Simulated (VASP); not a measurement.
**Core levels calculation of Pt (part 1 of 2)**

The run: core levels calculation of Pt (8 atoms in the cell). Method and program: Kohn-Sham DFT of a periodic cell, PBEsol, VASP PAW PBE potentials, recommended, no spin polarisation (VASP 6.6.1).

The structure derives from an entry of the Crystallography Open Database.

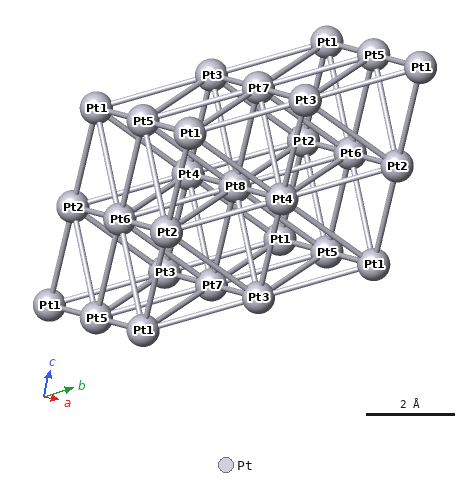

*The input geometry (ball-and-stick view of the cell of the calculation, seen slightly off an axis; atoms are numbered from 1 in the order of the input).*

Results in brief:

| quantity | value |
| --- | --- |
| outcome | converged |
| space group (tolerance 0.01 Å) | Fm-3m (225) |
| electrons treated | 81 |
| free energy | −175.9062 eV |
| Fermi energy of the self-consistent step | 10.848 eV |
| gap on the k-point mesh | none (metallic) |
| pressure | 2.00 GPa |
| largest force (length of the vector) | under 0.001 eV/Å |
| hardware | 4 threads of Intel Xeon @ 2.50GHz (Skylake/Cascade Lake), 64 GiB of memory available, shared host |
| wall time | 24 s (CPU time 87 s) |
| peak memory | 0.26 GiB |

Notes:

Spin–orbit coupling is left out, which matters for Pt.

INCAR:
```
SYSTEM = Pt
PREC = Accurate
ENCUT = 520
EDIFF = 1E-6
ISMEAR = 1
SIGMA = 0.1
LREAL = .False.
LASPH = .True.
NELM = 100
ALGO = Normal
ISIF = 2
LWAVE = .False.
LCHARG = .False.
GGA = PS
ICORELEVEL = 2
CLNT = 1
CLN = 4
CLL = 3
CLZ = 1
NELECT = 81.0
KPAR = 4
```

KPOINTS:
```
Automatic mesh
0
Gamma
  4 4 4
  0 0 0
```

POSCAR:
```
Pt
1.0
    0.0000000000      3.9218000000      3.9218000000
    3.9218000000      0.0000000000      3.9218000000
    3.9218000000      3.9218000000      0.0000000000
Pt Pt
1 7
Direct
    0.0000000000      0.0000000000      0.0000000000
    0.0000000000      0.0000000000      0.5000000000
    0.0000000000      0.5000000000      0.0000000000
    0.0000000000      0.5000000000      0.5000000000
    0.5000000000      0.0000000000      0.0000000000
    0.5000000000      0.0000000000      0.5000000000
    0.5000000000      0.5000000000      0.0000000000
    0.5000000000      0.5000000000      0.5000000000
```

Launch command:
```bash
cat potpaw_PBE.64/Pt/POTCAR potpaw_PBE.64/Pt/POTCAR > POTCAR
mpirun -np 4 vasp_std > vasp.out
```

OSZICAR:
```
N       E                     dE             d eps       ncg     rms          rms(c)
DAV:   1     0.416826704304E+03    0.41683E+03   -0.41801E+04   768   0.163E+03
DAV:   2    -0.159921758060E+03   -0.57675E+03   -0.54775E+03   848   0.361E+02
DAV:   3    -0.182616652018E+03   -0.22695E+02   -0.21833E+02   936   0.658E+01
DAV:   4    -0.182963229715E+03   -0.34658E+00   -0.34524E+00   816   0.804E+00
DAV:   5    -0.182970341806E+03   -0.71121E-02   -0.71118E-02   832   0.111E+00    0.816E+01
DAV:   6    -0.176156234277E+03    0.68141E+01   -0.26555E+01   816   0.350E+01    0.185E+01
DAV:   7    -0.176124228834E+03    0.32005E-01   -0.26292E+00   824   0.118E+01    0.124E+01
DAV:   8    -0.176107222240E+03    0.17007E-01   -0.23090E+00   808   0.985E+00    0.725E+00
DAV:   9    -0.175908623523E+03    0.19860E+00   -0.40804E-01   816   0.554E+00    0.842E-01
DAV:  10    -0.175907148018E+03    0.14755E-02   -0.45237E-02   856   0.127E+00    0.471E-01
DAV:  11    -0.175906169886E+03    0.97813E-03   -0.47162E-03   840   0.559E-01    0.213E-01
DAV:  12    -0.175906168351E+03    0.15350E-05   -0.16247E-04   800   0.876E-02    0.633E-02
DAV:  13    -0.175906166202E+03    0.21486E-05   -0.91646E-06   872   0.187E-02    0.142E-02
DAV:  14    -0.175906166312E+03   -0.11016E-06   -0.11325E-06   448   0.109E-02
   1 F= -.17590617E+03 E0= -.17590468E+03  d E =-.447259E-02
```

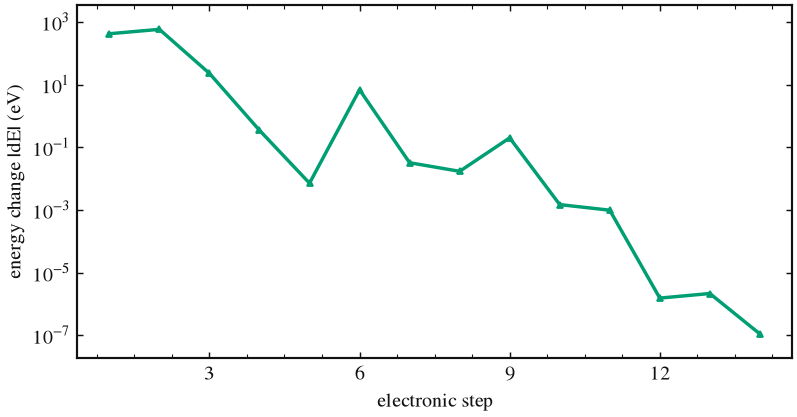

*Convergence of the self-consistent field: energy change |dE| against the electronic step.*

It takes 14 electronic steps. The density is held fixed in the first few steps, and dE rises again when its update begins.

Parts of OUTCAR:
```
SYSTEM = Pt
   PREC = Accurate
   ENCUT = 520
   EDIFF = 1E-6
   ISMEAR = 1
   LREAL = .False.
   LASPH = .True.
   NELM = 100
   ISIF = 2
   GGA = PS
   NELECT = 81.0

 ion  position               nearest neighbor table
   1  0.000  0.000  0.000-   2 2.77   3 2.77   5 2.77   2 2.77   4 2.77   6 2.77   3 2.77   4 2.77
                             7 2.77   5 2.77   6 2.77   7 2.77
   2  0.000  0.000  0.500-   1 2.77   4 2.77   6 2.77   1 2.77   3 2.77   5 2.77   3 2.77   4 2.77
                             8 2.77   5 2.77   6 2.77   8 2.77
   3  0.000  0.500  0.000-   1 2.77   4 2.77   7 2.77   2 2.77   4 2.77   8 2.77   1 2.77   2 2.77
                             5 2.77   5 2.77   7 2.77   8 2.77
   4  0.000  0.500  0.500-   2 2.77   3 2.77   8 2.77   1 2.77   3 2.77   7 2.77   1 2.77   2 2.77
                             6 2.77   6 2.77   7 2.77   8 2.77
   5  0.500  0.000  0.000-   1 2.77   6 2.77   7 2.77   2 2.77   6 2.77   8 2.77   3 2.77   7 2.77
                             8 2.77   1 2.77   2 2.77   3 2.77
   6  0.500  0.000  0.500-   2 2.77   5 2.77   8 2.77   1 2.77   5 2.77   7 2.77   4 2.77   7 2.77
                             8 2.77   1 2.77   2 2.77   4 2.77
   7  0.500  0.500  0.000-   3 2.77   5 2.77   8 2.77   4 2.77   6 2.77   8 2.77   1 2.77   5 2.77
                             6 2.77   1 2.77   3 2.77   4 2.77
   8  0.500  0.500  0.500-   4 2.77   6 2.77   7 2.77   3 2.77   5 2.77   7 2.77   2 2.77   5 2.77
                             6 2.77   2 2.77   3 2.77   4 2.77

  LATTYP: Found a face centered cubic cell.
 ALAT       =     7.8436000000

  Lattice vectors:

 A1 = (   0.0000000000,   3.9218000000,   3.9218000000)
 A2 = (   3.9218000000,   0.0000000000,   3.9218000000)
 A3 = (   3.9218000000,   3.9218000000,   0.0000000000)

Analysis of symmetry for initial positions (statically):
=====================================================================
 Subroutine PRICEL returns:
 Original cell was already a primitive cell.

 Routine SETGRP: Setting up the symmetry group for a
 face centered cubic supercell.

 Subroutine GETGRP returns: Found 48 space group operations
 (whereof 48 operations were pure point group operations)
 out of a pool of 48 trial point group operations.

The static configuration has the point symmetry O_h .

Analysis of symmetry for dynamics (positions and initial velocities):
=====================================================================
 Subroutine PRICEL returns:
 Original cell was already a primitive cell.

 Routine SETGRP: Setting up the symmetry group for a
 face centered cubic supercell.

 Subroutine GETGRP returns: Found 48 space group operations
 (whereof 48 operations were pure point group operations)
 out of a pool of 48 trial point group operations.

The dynamic configuration has the point symmetry O_h .

 Subroutine INISYM returns: Found 48 space group operations
 (whereof 48 operations are pure point group operations),
 and found     1 'primitive' translations

----------------------------------------------------------------------------------------

                                     Primitive cell

  volume of cell :     120.6386

  direct lattice vectors                    reciprocal lattice vectors
     0.000000000  3.921800000  3.921800000    -0.127492478  0.127492478  0.127492478
     3.921800000  0.000000000  3.921800000     0.127492478 -0.127492478  0.127492478
     3.921800000  3.921800000  0.000000000     0.127492478  0.127492478 -0.127492478

  length of vectors
     5.546262749  5.546262749  5.546262749     0.220823449  0.220823449  0.220823449

  position of ions in fractional coordinates (direct lattice)
     0.000000000  0.000000000  0.000000000
     0.000000000  0.000000000  0.500000000
     0.000000000  0.500000000  0.000000000
     0.000000000  0.500000000  0.500000000
     0.500000000  0.000000000  0.000000000
     0.500000000  0.000000000  0.500000000
     0.500000000  0.500000000  0.000000000
     0.500000000  0.500000000  0.500000000

  ion indices of the primitive-cell ions
   primitive index   ion index
                 1           1
                 2           2
                 3           3
                 4           4
                 5           5
                 6           6
                 7           7
                 8           8

----------------------------------------------------------------------------------------

 KPOINTS: Automatic mesh

Automatic generation of k-mesh.
 Grid dimensions read from file:
 generate k-points for:    4    4    4

 Generating k-lattice:

  Cartesian coordinates                     Fractional coordinates (reciprocal lattice)
    -0.031873119  0.031873119  0.031873119     0.250000000  0.000000000  0.000000000
     0.031873119 -0.031873119  0.031873119     0.000000000  0.250000000  0.000000000
     0.031873119  0.031873119 -0.031873119     0.000000000  0.000000000  0.250000000

  Length of vectors
     0.055205862  0.055205862  0.055205862

  Shift w.r.t. Gamma in fractional coordinates (k-lattice)
     0.000000000  0.000000000  0.000000000

 Subroutine IBZKPT returns following result:
 ===========================================

 Found      8 irreducible k-points:

 Following reciprocal coordinates:
            Coordinates               Weight
  0.000000  0.000000  0.000000      1.000000
  0.250000  0.000000  0.000000      8.000000
  0.500000  0.000000  0.000000      4.000000
  0.250000  0.250000  0.000000      6.000000
  0.500000  0.250000  0.000000     24.000000
 -0.250000  0.250000  0.000000     12.000000
  0.500000  0.500000  0.000000      3.000000
 -0.250000  0.500000  0.250000      6.000000
   k-points           NKPTS =      8   k-points in BZ     NKDIM =      8   number of bands    NBANDS=     48
   number of dos      NEDOS =    301   number of ions     NIONS =      8
   total plane-waves  NPLWV =  74088
   dimension x,y,z NGX =    42 NGY =   42 NGZ =   42
   dimension x,y,z NGXF=    84 NGYF=   84 NGZF=   84
   ions per type =               1   7
   NGX,Y,Z   is equivalent  to a cutoff of  12.59, 12.59, 12.59 a.u.
   NGXF,Y,Z  is equivalent  to a cutoff of  25.18, 25.18, 25.18 a.u.
 SYSTEM =  Pt
   PREC   = accura    normal or accurate (medium, high low for compatibility)
   ISTART =      0    job   : 0-new  1-cont  2-samecut
   ICHARG =      2    charge: 1-file 2-atom 10-const
   ISPIN  =      1    spin polarized calculation?
   LNONCOLLINEAR =      F non collinear calculations
   LSORBIT =      F    spin-orbit coupling
   LASPH  =      T    aspherical Exc in radial PAW
   ENCUT  =  520.0 eV  38.22 Ry    6.18 a.u.  10.31 10.31 10.31*2*pi/ulx,y,z
   NELM   =    100;   NELMIN=  2; NELMDL= -5     # of ELM steps
   EDIFF  = 0.1E-05   stopping-criterion for ELM
   LREAL  =      F    real-space projection
   EDIFFG = 0.1E-04   stopping-criterion for IOM
   NSW    =      0    number of steps for IOM
   IBRION =     -1    ionic relax: 0-MD 1-quasi-New 2-CG
   NFREE  =      0    steps in history (QN), initial steepest desc. (CG)
   ISIF   =      2    stress and relaxation
   ISYM   =      2    0-nonsym 1-usesym 2-fastsym
   POTIM  = 0.5000    time-step for ionic-motion
   TEBEG  =    0.0;   TEEND  =   0.0 temperature during run
   PSTRESS=    0.0 pullay stress
   NELECT =      81.0000    total number of electrons
   NUPDOWN=      -1.0000    fix difference up-down
   EMIN   =  10.00;   EMAX   =-10.00  energy-range for DOS
   EFERMI =   0.00;   METHOD = LEGACY
   ISMEAR =     1;   SIGMA  =   0.10  broadening in eV -4-tet -1-fermi 0-gaus
   EFERMI_NEDOS =   21; number of points for ismear=-14 and -15
   IALGO  =     38    algorithm
   IMIX   =      4    mixing-type and parameters
     AMIX     =   0.40;   BMIX     =  1.00
     AMIX_MAG =   1.60;   BMIX_MAG =  1.00
  volume/ion in A,a.u.               =      15.08       101.76
  Fermi-wavevector in a.u.,A,eV,Ry     =   1.433533  2.708985 27.960206  2.055017
  Thomas-Fermi vector in A             =   2.553041
   LORBIT       =      0    0 simple, 1 ext, 2 COOP (PROOUT), +10 PAW based schemes
   GGA     = PS    functional components
   LHFCALC =     F    Hartree Fock is set to
   AEXX    =    0.0000 exact exchange contribution
   IVDW    =     0    specifies the selected vdW correction
   LEPSILON=     F    determine dielectric tensor
   LRPA    =     F    only Hartree local field effects (RPA)
 non-spin polarized calculation
 Methfessel and Paxton  Order N= 1 SIGMA  =   0.10
  energy-cutoff  :      520.00
  volume of cell :      120.64
 maximum number of plane-waves:      3287
 NGX is ok and might be reduce to    42
   NGX = 21   NGY = 21   NGZ = 21

 number of electron      81.0000004 magnetization

 Free energy of the ion-electron system (eV)
  ---------------------------------------------------
  ext. energy  EPLUGINS =         0.00000000
  ---------------------------------------------------
  free energy    TOTEN  =      -175.90616631 eV

  energy without entropy =     -175.90169372  energy(sigma->0) =     -175.90467545

 the core state eigenenergies are
   1-  1s -78419.8414  2s -13789.8113  2p -11950.0233  3s  -3253.1739  3p  -2717.5825
       3d  -2138.2341  4s   -704.4723  4p   -527.6581  4d   -313.6127  4f    -75.7494
       5s    -93.7591  5p    -45.9252
   2-  1s -78387.3535  2s -13757.0037  2p -11917.2732  3s  -3220.8612  3p  -2685.3618
       3d  -2105.7347  4s   -681.1654  4p   -505.6090  4d   -292.6828  4f    -56.0921
       5s    -87.5596  5p    -41.6616
   3-  1s -78387.3535  2s -13757.0037  2p -11917.2732  3s  -3220.8612  3p  -2685.3618
       3d  -2105.7347  4s   -681.1654  4p   -505.6090  4d   -292.6828  4f    -56.0921
       5s    -87.5596  5p    -41.6616
   4-  1s -78387.3535  2s -13757.0037  2p -11917.2732  3s  -3220.8612  3p  -2685.3618
       3d  -2105.7347  4s   -681.1654  4p   -505.6090  4d   -292.6828  4f    -56.0921
       5s    -87.5596  5p    -41.6616
   5-  1s -78387.3535  2s -13757.0037  2p -11917.2732  3s  -3220.8612  3p  -2685.3618
       3d  -2105.7347  4s   -681.1654  4p   -505.6090  4d   -292.6828  4f    -56.0921
       5s    -87.5596  5p    -41.6616
   6-  1s -78387.3535  2s -13757.0037  2p -11917.2732  3s  -3220.8612  3p  -2685.3618
       3d  -2105.7347  4s   -681.1654  4p   -505.6090  4d   -292.6828  4f    -56.0921
       5s    -87.5596  5p    -41.6616
   7-  1s -78387.3535  2s -13757.0037  2p -11917.2732  3s  -3220.8612  3p  -2685.3618
       3d  -2105.7347  4s   -681.1654  4p   -505.6090  4d   -292.6828  4f    -56.0921
       5s    -87.5596  5p    -41.6616
   8-  1s -78387.6468  2s -13757.2996  2p -11917.5695  3s  -3221.1445  3p  -2685.6449
       3d  -2106.0201  4s   -681.4302  4p   -505.8719  4d   -292.9442  4f    -56.3497
       5s    -87.7811  5p    -41.8638

 E-fermi :  10.8477     XC(G=0): -13.6326     alpha+bet :-16.8146

 val. band max:       10.8218173063   @ k =  -0.2500   0.5000   0.2500
 cond. band min:      10.8482712139   @ k =  -0.2500   0.2500   0.0000
 fundamental gap:      0.0264539076
 Fermi energy:        10.8477479786
```
